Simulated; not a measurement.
**BCl2 (quartet): PBE, BLYP, r2SCAN, B97M-V, PBE0, B3LYP over vertical spin and charge gaps, def2-QZVPP**

How well do these functionals follow the top wave-function level for BCl2 (quartet) over vertical spin and charge gaps?

Program: an electronic-structure code, Gaussian basis. Level of theory: def2-QZVPP, all electrons in the functionals. These are calculated values, not measurements.

To be run: PBE, BLYP, r2SCAN, B97M-V, PBE0, B3LYP, at charge 0, quartet; charge 0, doublet; charge 0, sextet; charge 1, triplet; charge 1, quintet.

3 further runs of the same task are left out: 1 that didn't finish, 2 set aside as unsound or not needed.

### Step 1. The geometry

The geometry is a PBE0/def2-TZVP stationary point (not a proven minimum).

3 atoms, charge 0, spin multiplicity 4.

Atoms are counted from 1 here; the program's logs count them from 0.

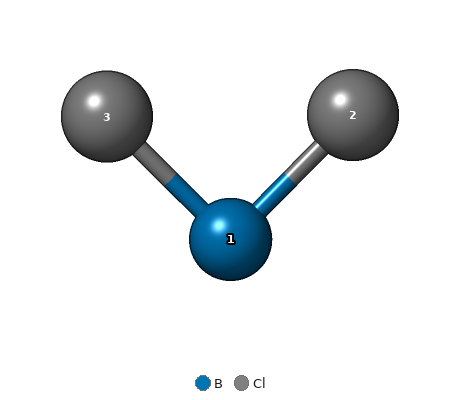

The geometry (boron blue, chlorine grey); atoms are numbered from 1 in the order of the file.

As a file:

```xyz
3
BCl2
B     0.0000   -1.1301    0.0000
Cl    0.0000    0.1723   -1.2955
Cl    0.0000    0.1723    1.2955
```

No dispersion term is added; B97M-V holds VV10 nonlocal correlation. B3LYP takes the VWN-RPA correlation.

The geometry shown and the zero of energy belong to the point charge 0, quartet. The yardstick, UCCSD(T), and other wave-function levels (R restricted, U unrestricted, valence and pair active spaces) come from earlier runs.

### Step 2. PBE, charge 0, quartet

The input, in.yaml:

```yaml
crystal:
  periodic: [false, false, false]
  atoms:
    - {symbol: B, position_ang: [0.000000, -1.130054, 0.000000]}
    - {symbol: Cl, position_ang: [0.000000, 0.172299, -1.295539]}
    - {symbol: Cl, position_ang: [0.000000, 0.172299, 1.295539]}
basis:
  gaussian: {orbitals: "def2-QZVPP.json"}
magnetization: {spin_polarized: true, initial_magnetization: 3}
hamiltonian: {xc: {name: PBE}}
output: {orbitals: {seedname: orbitals}}
```

The run is started by

```sh
$ dft run in.yaml --threads 1 --pin off --events-out ev --progress --plain --max-ram 2393MiB
```

Standard output (excerpt; [...] marks lines left out):

```text
Functional definition: PBE
  name "PBE"
  cite "Perdew, Burke & Ernzerhof, Phys. Rev. Lett. 77, 3865 (1996) doi:10.1103/PhysRevLett.77.3865"
  parent pbe
[...]
853 factors; their error is unknown
[...]
mean field -25707.41887311 eV, -944.7302184724 hartree, gradient 1.2e-5 eV, S^2 3.754698; 4 other end points of the search recorded, 0 dependent functions left out
reference -25707.41891284 eV, -944.7302199325 hartree; 21, 18 occupied and 176, 179 virtual orbitals, 853 factors
Total energy: -25707.41891284 eV, -944.7302199325 hartree
```

Wall time 7 s (1 thread of Intel Xeon 6975P-C, shared host); peak memory 0.4 GiB.

From the report: ⟨S²⟩ of the determinant 3.755 (pure quartet: 3.75).

### Step 3. PBE, charge 0, doublet

in.yaml, as its differences from that of step 2:

```diff
@@ -8,3 +8,3 @@
   gaussian: {orbitals: "def2-QZVPP.json"}
-magnetization: {spin_polarized: true, initial_magnetization: 3}
+magnetization: {spin_polarized: true, initial_magnetization: 1}
 hamiltonian: {xc: {name: PBE}}
```

The command is unchanged.

Standard output (excerpt; [...] marks lines left out):

```text
Functional definition: PBE
  name "PBE"
  cite "Perdew, Burke & Ernzerhof, Phys. Rev. Lett. 77, 3865 (1996) doi:10.1103/PhysRevLett.77.3865"
  parent pbe
[...]
853 factors; their error is unknown
[...]
mean field -25710.77330498 eV, -944.8534915699 hartree, gradient 1.2e-5 eV, S^2 0.754279; 3 other end points of the search recorded, 0 dependent functions left out
reference -25710.77333928 eV, -944.8534928303 hartree; 20, 19 occupied and 177, 178 virtual orbitals, 853 factors
Total energy: -25710.77333928 eV, -944.8534928303 hartree
```

Wall time 9.5 s (1 thread of Intel Xeon 6975P-C, shared host); peak memory 0.44 GiB.

From the report: ⟨S²⟩ of the determinant 0.754 (pure doublet: 0.75).

From charge 0, quartet: -3.354 eV.

### Step 4. PBE, charge 0, sextet

in.yaml, as its differences from that of step 3:

```diff
@@ -8,3 +8,3 @@
   gaussian: {orbitals: "def2-QZVPP.json"}
-magnetization: {spin_polarized: true, initial_magnetization: 1}
+magnetization: {spin_polarized: true, initial_magnetization: 5}
 hamiltonian: {xc: {name: PBE}}
```

The command is unchanged.

Standard output (excerpt; [...] marks lines left out):

```text
Functional definition: PBE
  name "PBE"
  cite "Perdew, Burke & Ernzerhof, Phys. Rev. Lett. 77, 3865 (1996) doi:10.1103/PhysRevLett.77.3865"
  parent pbe
[...]
853 factors; their error is unknown
[...]
mean field -25699.16258095 eV, -944.4268053319 hartree, gradient 1.2e-6 eV, S^2 8.754800; 13 other end points of the search recorded, 0 dependent functions left out
reference -25699.16261569 eV, -944.4268066086 hartree; 22, 17 occupied and 175, 180 virtual orbitals, 853 factors
Total energy: -25699.16261569 eV, -944.4268066086 hartree
```

Run time: 28 s. Hardware: 1 thread of Intel Xeon 6975P-C, shared host; peak memory 0.51 GiB.

From the report: ⟨S²⟩ of the determinant 8.755 (pure sextet: 8.75).

From charge 0, quartet: +8.256 eV.

### Step 5. PBE, charge 1, triplet

in.yaml, as its differences from that of step 4:

```diff
@@ -8,3 +8,4 @@
   gaussian: {orbitals: "def2-QZVPP.json"}
-magnetization: {spin_polarized: true, initial_magnetization: 5}
+total_charge: 1
+magnetization: {spin_polarized: true, initial_magnetization: 2}
 hamiltonian: {xc: {name: PBE}}
```

Same command.

Standard output (excerpt; [...] marks lines left out):

```text
Functional definition: PBE
  name "PBE"
  cite "Perdew, Burke & Ernzerhof, Phys. Rev. Lett. 77, 3865 (1996) doi:10.1103/PhysRevLett.77.3865"
  parent pbe
[...]
853 factors; their error is unknown
[...]
mean field -25700.53365393 eV, -944.4771913344 hartree, gradient 1.5e-5 eV, S^2 2.004349; 0 other end points of the search recorded, 0 dependent functions left out
reference -25700.53369126 eV, -944.4771927065 hartree; 20, 18 occupied and 177, 179 virtual orbitals, 853 factors
Total energy: -25700.53369126 eV, -944.4771927065 hartree
```

Wall time 3.2 s (1 thread of Intel Xeon 6975P-C, shared host); peak memory 0.26 GiB.

From the report: ⟨S²⟩ of the determinant 2.004 (pure triplet: 2.00).

From charge 0, quartet: +6.885 eV.

### Step 6. PBE, charge 1, quintet

in.yaml, as its differences from that of step 5:

```diff
@@ -9,3 +9,3 @@
 total_charge: 1
-magnetization: {spin_polarized: true, initial_magnetization: 2}
+magnetization: {spin_polarized: true, initial_magnetization: 4}
 hamiltonian: {xc: {name: PBE}}
```

Launched as before.

Standard output (excerpt; [...] marks lines left out):

```text
Functional definition: PBE
  name "PBE"
  cite "Perdew, Burke & Ernzerhof, Phys. Rev. Lett. 77, 3865 (1996) doi:10.1103/PhysRevLett.77.3865"
  parent pbe
[...]
853 factors; their error is unknown
[...]
mean field -25695.53732524 eV, -944.2935796420 hartree, gradient 3.8e-5 eV, S^2 6.004736; 0 other end points of the search recorded, 0 dependent functions left out
reference -25695.53736773 eV, -944.2935812032 hartree; 21, 17 occupied and 176, 180 virtual orbitals, 853 factors
Total energy: -25695.53736773 eV, -944.2935812032 hartree
```

It took 3.1 s on 1 thread of Intel Xeon 6975P-C, shared host; peak memory 0.3 GiB.

From the report: ⟨S²⟩ of the determinant 6.005 (pure quintet: 6.00).

From charge 0, quartet: +11.882 eV.

### Step 7. BLYP, charge 0, quartet

in.yaml, as its differences from that of step 6:

```diff
@@ -8,5 +8,3 @@
   gaussian: {orbitals: "def2-QZVPP.json"}
-total_charge: 1
-magnetization: {spin_polarized: true, initial_magnetization: 4}
-hamiltonian: {xc: {name: PBE}}
-output: {orbitals: {seedname: orbitals}}
+magnetization: {spin_polarized: true, initial_magnetization: 3}
+hamiltonian: {xc: {name: BLYP}}
```

Launched as before.

Standard output (excerpt; [...] marks lines left out):

```text
Functional definition: BLYP
  name "BLYP"
  cite "Becke, Phys. Rev. A 38, 3098 (1988) doi:10.1103/PhysRevA.38.3098"
  cite "Lee, Yang & Parr, Phys. Rev. B 37, 785 (1988) doi:10.1103/PhysRevB.37.785"
[...]
853 factors; their error is unknown
[...]
mean field -25718.24398041 eV, -945.1280338283 hartree, gradient 1.3e-5 eV, S^2 3.754115; 4 other end points of the search recorded, 0 dependent functions left out
reference -25718.24426175 eV, -945.1280441673 hartree; 21, 18 occupied and 176, 179 virtual orbitals, 853 factors
Total energy: -25718.24426175 eV, -945.1280441673 hartree
```

Run time: 6.5 s. Hardware: 1 thread of Intel Xeon 6975P-C, shared host; peak memory 0.4 GiB.

From the report: ⟨S²⟩ of the determinant 3.754 (pure quartet: 3.75).

### Step 8. BLYP, charge 0, doublet

in.yaml, as its differences from that of step 7:

```diff
@@ -8,3 +8,3 @@
   gaussian: {orbitals: "def2-QZVPP.json"}
-magnetization: {spin_polarized: true, initial_magnetization: 3}
+magnetization: {spin_polarized: true, initial_magnetization: 1}
 hamiltonian: {xc: {name: BLYP}}
```

Launched as before.

Standard output (excerpt; [...] marks lines left out):

```text
Functional definition: BLYP
  name "BLYP"
  cite "Becke, Phys. Rev. A 38, 3098 (1988) doi:10.1103/PhysRevA.38.3098"
  cite "Lee, Yang & Parr, Phys. Rev. B 37, 785 (1988) doi:10.1103/PhysRevB.37.785"
[...]
853 factors; their error is unknown
[...]
mean field -25721.68890818 eV, -945.2546325888 hartree, gradient 2.1e-5 eV, S^2 0.753053; 3 other end points of the search recorded, 0 dependent functions left out
reference -25721.68918060 eV, -945.2546425999 hartree; 20, 19 occupied and 177, 178 virtual orbitals, 853 factors
Total energy: -25721.68918060 eV, -945.2546425999 hartree
```

Wall time 8 s (1 thread of Intel Xeon 6975P-C, shared host); peak memory 0.4 GiB.

From the report: ⟨S²⟩ of the determinant 0.753 (pure doublet: 0.75).

From charge 0, quartet: -3.445 eV.

### Step 9. BLYP, charge 0, sextet

in.yaml, as its differences from that of step 8:

```diff
@@ -8,3 +8,3 @@
   gaussian: {orbitals: "def2-QZVPP.json"}
-magnetization: {spin_polarized: true, initial_magnetization: 1}
+magnetization: {spin_polarized: true, initial_magnetization: 5}
 hamiltonian: {xc: {name: BLYP}}
```

Same command.

Standard output (excerpt; [...] marks lines left out):

```text
Functional definition: BLYP
  name "BLYP"
  cite "Becke, Phys. Rev. A 38, 3098 (1988) doi:10.1103/PhysRevA.38.3098"
  cite "Lee, Yang & Parr, Phys. Rev. B 37, 785 (1988) doi:10.1103/PhysRevB.37.785"
[...]
853 factors; their error is unknown
[...]
mean field -25709.92253532 eV, -944.8222263614 hartree, gradient 4.1e-6 eV, S^2 8.754920; 11 other end points of the search recorded, 0 dependent functions left out
reference -25709.92278582 eV, -944.8222355673 hartree; 22, 17 occupied and 175, 180 virtual orbitals, 853 factors
Total energy: -25709.92278582 eV, -944.8222355673 hartree
```

It took 26 s on 1 thread of Intel Xeon 6975P-C, shared host; peak memory 0.5 GiB.

From the report: ⟨S²⟩ of the determinant 8.755 (pure sextet: 8.75).

From charge 0, quartet: +8.321 eV.

### Step 10. BLYP, charge 1, triplet

in.yaml, as its differences from that of step 9:

```diff
@@ -8,3 +8,4 @@
   gaussian: {orbitals: "def2-QZVPP.json"}
-magnetization: {spin_polarized: true, initial_magnetization: 5}
+total_charge: 1
+magnetization: {spin_polarized: true, initial_magnetization: 2}
 hamiltonian: {xc: {name: BLYP}}
```

Same command.

Standard output (excerpt; [...] marks lines left out):

```text
Functional definition: BLYP
  name "BLYP"
  cite "Becke, Phys. Rev. A 38, 3098 (1988) doi:10.1103/PhysRevA.38.3098"
  cite "Lee, Yang & Parr, Phys. Rev. B 37, 785 (1988) doi:10.1103/PhysRevB.37.785"
[...]
853 factors; their error is unknown
[...]
mean field -25711.59862232 eV, -944.8838214227 hartree, gradient 1.4e-5 eV, S^2 2.003638; 0 other end points of the search recorded, 0 dependent functions left out
reference -25711.59890790 eV, -944.8838319177 hartree; 20, 18 occupied and 177, 179 virtual orbitals, 853 factors
Total energy: -25711.59890790 eV, -944.8838319177 hartree
```

Run time: 3.9 s. Hardware: 1 thread of Intel Xeon 6975P-C, shared host; peak memory 0.26 GiB.

From the report: ⟨S²⟩ of the determinant 2.004 (pure triplet: 2.00).

From charge 0, quartet: +6.645 eV.

### Step 11. BLYP, charge 1, quintet

in.yaml, as its differences from that of step 10:

```diff
@@ -9,3 +9,3 @@
 total_charge: 1
-magnetization: {spin_polarized: true, initial_magnetization: 2}
+magnetization: {spin_polarized: true, initial_magnetization: 4}
 hamiltonian: {xc: {name: BLYP}}
```

The command is unchanged.

Standard output (excerpt; [...] marks lines left out):

```text
Functional definition: BLYP
  name "BLYP"
  cite "Becke, Phys. Rev. A 38, 3098 (1988) doi:10.1103/PhysRevA.38.3098"
  cite "Lee, Yang & Parr, Phys. Rev. B 37, 785 (1988) doi:10.1103/PhysRevB.37.785"
[...]
853 factors; their error is unknown
[...]
mean field -25706.52067681 eV, -944.6972103671 hartree, gradient 4.7e-5 eV, S^2 6.004496; 0 other end points of the search recorded, 0 dependent functions left out
reference -25706.52096671 eV, -944.6972210210 hartree; 21, 17 occupied and 176, 180 virtual orbitals, 853 factors
Total energy: -25706.52096671 eV, -944.6972210210 hartree
```

Run time: 3.5 s. Hardware: 1 thread of Intel Xeon 6975P-C, shared host; peak memory 0.3 GiB.

From the report: ⟨S²⟩ of the determinant 6.004 (pure quintet: 6.00).

From charge 0, quartet: +11.723 eV.

### Step 12. r2SCAN, charge 0, quartet

in.yaml, as its differences from that of step 11:

```diff
@@ -8,4 +8,3 @@
   gaussian: {orbitals: "def2-QZVPP.json"}
-total_charge: 1
-magnetization: {spin_polarized: true, initial_magnetization: 4}
-hamiltonian: {xc: {name: BLYP}}
+magnetization: {spin_polarized: true, initial_magnetization: 3}
+hamiltonian: {xc: {name: r2SCAN}}
```

The command is unchanged.

Standard output (excerpt; [...] marks lines left out):

```text
Functional definition: r2SCAN
  name "r2SCAN"
  cite "Furness, Kaplan, Ning, Perdew & Sun, J. Phys. Chem. Lett. 11, 8208 (2020) doi:10.1021/acs.jpclett.0c02405"
  cite "Furness, Kaplan, Ning, Perdew & Sun, J. Phys. Chem. Lett. 11, 9248 (2020) doi:10.1021/acs.jpclett.0c03077"
  parent r2scan
[...]
853 factors; their error is unknown
[...]
mean field -25716.66709675 eV, -945.0700844227 hartree, gradient 5.7e-5 eV, S^2 3.759174; 1 other end points of the search recorded, 0 dependent functions left out
reference -25716.66711198 eV, -945.0700849822 hartree; 21, 18 occupied and 176, 179 virtual orbitals, 853 factors
Total energy: -25716.66711198 eV, -945.0700849822 hartree
```

Wall time 7 s (1 thread of Intel Xeon 6975P-C, shared host); peak memory 0.29 GiB.

From the report: ⟨S²⟩ of the determinant 3.759 (pure quartet: 3.75).

### Step 13. r2SCAN, charge 0, doublet

in.yaml, as its differences from that of step 12:

```diff
@@ -8,3 +8,3 @@
   gaussian: {orbitals: "def2-QZVPP.json"}
-magnetization: {spin_polarized: true, initial_magnetization: 3}
+magnetization: {spin_polarized: true, initial_magnetization: 1}
 hamiltonian: {xc: {name: r2SCAN}}
```

The command is unchanged.

Standard output (excerpt; [...] marks lines left out):

```text
Functional definition: r2SCAN
  name "r2SCAN"
  cite "Furness, Kaplan, Ning, Perdew & Sun, J. Phys. Chem. Lett. 11, 8208 (2020) doi:10.1021/acs.jpclett.0c02405"
  cite "Furness, Kaplan, Ning, Perdew & Sun, J. Phys. Chem. Lett. 11, 9248 (2020) doi:10.1021/acs.jpclett.0c03077"
  parent r2scan
[...]
853 factors; their error is unknown
[...]
mean field -25719.92905509 eV, -945.1899591803 hartree, gradient 4.0e-5 eV, S^2 0.756306; 0 other end points of the search recorded, 0 dependent functions left out
reference -25719.92906784 eV, -945.1899596490 hartree; 20, 19 occupied and 177, 178 virtual orbitals, 853 factors
Total energy: -25719.92906784 eV, -945.1899596490 hartree
```

Run time: 6.5 s. Hardware: 1 thread of Intel Xeon 6975P-C, shared host; peak memory 0.3 GiB.

From the report: ⟨S²⟩ of the determinant 0.756 (pure doublet: 0.75).

From charge 0, quartet: -3.262 eV.

### Step 14. r2SCAN, charge 0, sextet

in.yaml, as its differences from that of step 13:

```diff
@@ -8,3 +8,3 @@
   gaussian: {orbitals: "def2-QZVPP.json"}
-magnetization: {spin_polarized: true, initial_magnetization: 1}
+magnetization: {spin_polarized: true, initial_magnetization: 5}
 hamiltonian: {xc: {name: r2SCAN}}
```

Launched as before.

Standard output (excerpt; [...] marks lines left out):

```text
Functional definition: r2SCAN
  name "r2SCAN"
  cite "Furness, Kaplan, Ning, Perdew & Sun, J. Phys. Chem. Lett. 11, 8208 (2020) doi:10.1021/acs.jpclett.0c02405"
  cite "Furness, Kaplan, Ning, Perdew & Sun, J. Phys. Chem. Lett. 11, 9248 (2020) doi:10.1021/acs.jpclett.0c03077"
  parent r2scan
[...]
853 factors; their error is unknown
[...]
mean field -25708.15952862 eV, -944.7574370603 hartree, gradient 8.3e-6 eV, S^2 8.761509; 17 other end points of the search recorded, 0 dependent functions left out
reference -25708.15954376 eV, -944.7574376169 hartree; 22, 17 occupied and 175, 180 virtual orbitals, 853 factors
Total energy: -25708.15954376 eV, -944.7574376169 hartree
```

Run time: 73 s. Hardware: 1 thread of Intel Xeon 6975P-C, shared host; peak memory 0.58 GiB.

From the report: ⟨S²⟩ of the determinant 8.762 (pure sextet: 8.75).

From charge 0, quartet: +8.508 eV.

### Step 15. r2SCAN, charge 1, triplet

in.yaml, as its differences from that of step 14:

```diff
@@ -8,3 +8,4 @@
   gaussian: {orbitals: "def2-QZVPP.json"}
-magnetization: {spin_polarized: true, initial_magnetization: 5}
+total_charge: 1
+magnetization: {spin_polarized: true, initial_magnetization: 2}
 hamiltonian: {xc: {name: r2SCAN}}
```

The command is unchanged.

Standard output (excerpt; [...] marks lines left out):

```text
Functional definition: r2SCAN
  name "r2SCAN"
  cite "Furness, Kaplan, Ning, Perdew & Sun, J. Phys. Chem. Lett. 11, 8208 (2020) doi:10.1021/acs.jpclett.0c02405"
  cite "Furness, Kaplan, Ning, Perdew & Sun, J. Phys. Chem. Lett. 11, 9248 (2020) doi:10.1021/acs.jpclett.0c03077"
  parent r2scan
[...]
853 factors; their error is unknown
[...]
mean field -25709.61368204 eV, -944.8108762129 hartree, gradient 3.0e-5 eV, S^2 2.008217; 0 other end points of the search recorded, 0 dependent functions left out
reference -25709.61369510 eV, -944.8108766927 hartree; 20, 18 occupied and 177, 179 virtual orbitals, 853 factors
Total energy: -25709.61369510 eV, -944.8108766927 hartree
```

Run time: 6.5 s. Hardware: 1 thread of Intel Xeon 6975P-C, shared host; peak memory 0.29 GiB.

From the report: ⟨S²⟩ of the determinant 2.008 (pure triplet: 2.00).

From charge 0, quartet: +7.053 eV.

### Step 16. r2SCAN, charge 1, quintet

in.yaml, as its differences from that of step 15:

```diff
@@ -9,3 +9,3 @@
 total_charge: 1
-magnetization: {spin_polarized: true, initial_magnetization: 2}
+magnetization: {spin_polarized: true, initial_magnetization: 4}
 hamiltonian: {xc: {name: r2SCAN}}
```

The command is unchanged.

Standard output (excerpt; [...] marks lines left out):

```text
Functional definition: r2SCAN
  name "r2SCAN"
  cite "Furness, Kaplan, Ning, Perdew & Sun, J. Phys. Chem. Lett. 11, 8208 (2020) doi:10.1021/acs.jpclett.0c02405"
  cite "Furness, Kaplan, Ning, Perdew & Sun, J. Phys. Chem. Lett. 11, 9248 (2020) doi:10.1021/acs.jpclett.0c03077"
  parent r2scan
[...]
853 factors; their error is unknown
[...]
mean field -25704.62881756 eV, -944.6276858220 hartree, gradient 4.5e-5 eV, S^2 6.009898; 2 other end points of the search recorded, 0 dependent functions left out
reference -25704.62883261 eV, -944.6276863754 hartree; 21, 17 occupied and 176, 180 virtual orbitals, 853 factors
Total energy: -25704.62883261 eV, -944.6276863754 hartree
```

It took 8.5 s on 1 thread of Intel Xeon 6975P-C, shared host; peak memory 0.32 GiB.

From the report: ⟨S²⟩ of the determinant 6.010 (pure quintet: 6.00).

From charge 0, quartet: +12.038 eV.

### Step 17. B97M-V, charge 0, quartet

in.yaml, as its differences from that of step 16:

```diff
@@ -8,4 +8,3 @@
   gaussian: {orbitals: "def2-QZVPP.json"}
-total_charge: 1
-magnetization: {spin_polarized: true, initial_magnetization: 4}
-hamiltonian: {xc: {name: r2SCAN}}
+magnetization: {spin_polarized: true, initial_magnetization: 3}
+hamiltonian: {xc: {name: B97M-V}}
```

Launched as before.

Standard output (excerpt; [...] marks lines left out):

```text
Functional definition: B97M-V
  name "B97M-V"
  cite "Mardirossian & Head-Gordon, J. Chem. Phys. 142, 074111 (2015) doi:10.1063/1.4907719"
  cite "Becke, J. Chem. Phys. 107, 8554 (1997) doi:10.1063/1.475007"
  cite "Vydrov & Van Voorhis, J. Chem. Phys. 133, 244103 (2010) doi:10.1063/1.3521275"
  # Of w^i u^j: cxij and so on, Table III.
[...]
  gx(w, u) = cx00 + cx01*u + cx02*u^2 + (cx10 + cx11*u)*w
[...]
  gos(w, u) = cos00 + cos01*u + cos03*u^3 + cos10*w + cos32*w^3*u^2
[...]
      + integral(e_c_pw_mod_opposite_spin*gos(b97_w_opposite, b97_u_opposite)) + vv10(b, c)
853 factors; their error is unknown
[...]
mean field -25712.00514592 eV, -944.8987608894 hartree, gradient 1.7e-5 eV, S^2 3.756976; 4 other end points of the search recorded, 0 dependent functions left out
reference -25712.00520173 eV, -944.8987629405 hartree; 21, 18 occupied and 176, 179 virtual orbitals, 853 factors
Total energy: -25712.00520173 eV, -944.8987629405 hartree
```

Wall time 20 s (1 thread of Intel Xeon 6975P-C, shared host); peak memory 0.51 GiB.

From the report: ⟨S²⟩ of the determinant 3.757 (pure quartet: 3.75).

### Step 18. B97M-V, charge 0, doublet

in.yaml, as its differences from that of step 17:

```diff
@@ -8,3 +8,3 @@
   gaussian: {orbitals: "def2-QZVPP.json"}
-magnetization: {spin_polarized: true, initial_magnetization: 3}
+magnetization: {spin_polarized: true, initial_magnetization: 1}
 hamiltonian: {xc: {name: B97M-V}}
```

Same command.

Standard output (excerpt; [...] marks lines left out):

```text
Functional definition: B97M-V
  name "B97M-V"
  cite "Mardirossian & Head-Gordon, J. Chem. Phys. 142, 074111 (2015) doi:10.1063/1.4907719"
  cite "Becke, J. Chem. Phys. 107, 8554 (1997) doi:10.1063/1.475007"
  cite "Vydrov & Van Voorhis, J. Chem. Phys. 133, 244103 (2010) doi:10.1063/1.3521275"
  # Of w^i u^j: cxij and so on, Table III.
[...]
  gx(w, u) = cx00 + cx01*u + cx02*u^2 + (cx10 + cx11*u)*w
[...]
  gos(w, u) = cos00 + cos01*u + cos03*u^3 + cos10*w + cos32*w^3*u^2
[...]
      + integral(e_c_pw_mod_opposite_spin*gos(b97_w_opposite, b97_u_opposite)) + vv10(b, c)
853 factors; their error is unknown
[...]
mean field -25715.64456198 eV, -945.0325069629 hartree, gradient 1.7e-5 eV, S^2 0.755786; 0 other end points of the search recorded, 0 dependent functions left out
reference -25715.64461188 eV, -945.0325087967 hartree; 20, 19 occupied and 177, 178 virtual orbitals, 853 factors
Total energy: -25715.64461188 eV, -945.0325087967 hartree
```

It took 11 s on 1 thread of Intel Xeon 6975P-C, shared host; peak memory 0.35 GiB.

From the report: ⟨S²⟩ of the determinant 0.756 (pure doublet: 0.75).

From charge 0, quartet: -3.639 eV.

(Part 1 of 2 ends here.)
